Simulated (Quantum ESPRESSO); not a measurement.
# Atomic motion in the optical modes of BAs

BAs, hexagonal, space group P6₃mc (No. 186). Drawn are three of the zone-centre modes. The arrows give direction and relative size of each atom's displacement. Modes computed with LDA in Quantum ESPRESSO (a plane-wave cutoff of 544 eV and 9 × 9 × 4 k-points), at the computed lattice constants.

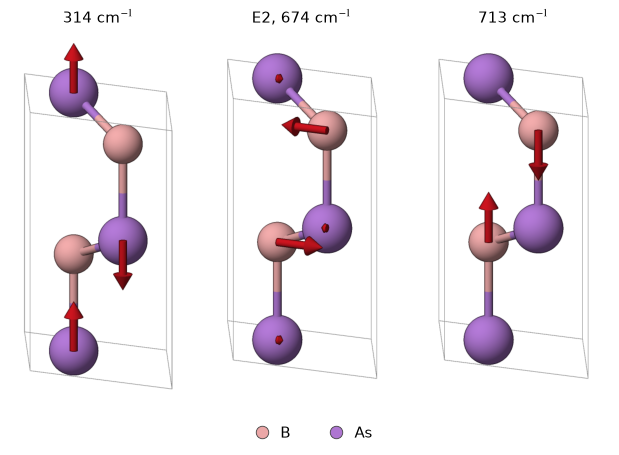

- The mode at 314 cm⁻¹: the B atoms stay at rest and the As atoms move. It absorbs no infrared light.
- The E2 mode at 674 cm⁻¹ is twofold, so the motion can also point elsewhere; in it B has 89 % of the kinetic energy. It absorbs no infrared light.
- The mode at 713 cm⁻¹: the As atoms stay at rest and the B atoms move. It absorbs no infrared light.

This is not the usual form of BAs, which has the space group F4̄3m.

Wall times in the study that this comes from, which may hold more runs than are used here (LDA, BAs, 4 atoms, k-mesh 9×9×4, cutoff 40 Ry), on shared hosts:

| program | run | hardware | wall time |
| --- | --- | --- | --- |
| Quantum ESPRESSO's pw.x | SCF | 4 MPI ranks of Arm Neoverse V2 | 5.1 s |
| Quantum ESPRESSO's ph.x | phonons by linear response | 4 MPI ranks of Arm Neoverse V2 | 81 s |
| Quantum ESPRESSO's dynmat.x | zone-centre modes, IR and Raman | 1 thread of Arm Neoverse V2 | 0.52 s |

Each time is that of one step. Some steps read the files of earlier runs, which need not all be listed here.

[This study's Quantum ESPRESSO runs used version 7.5.]
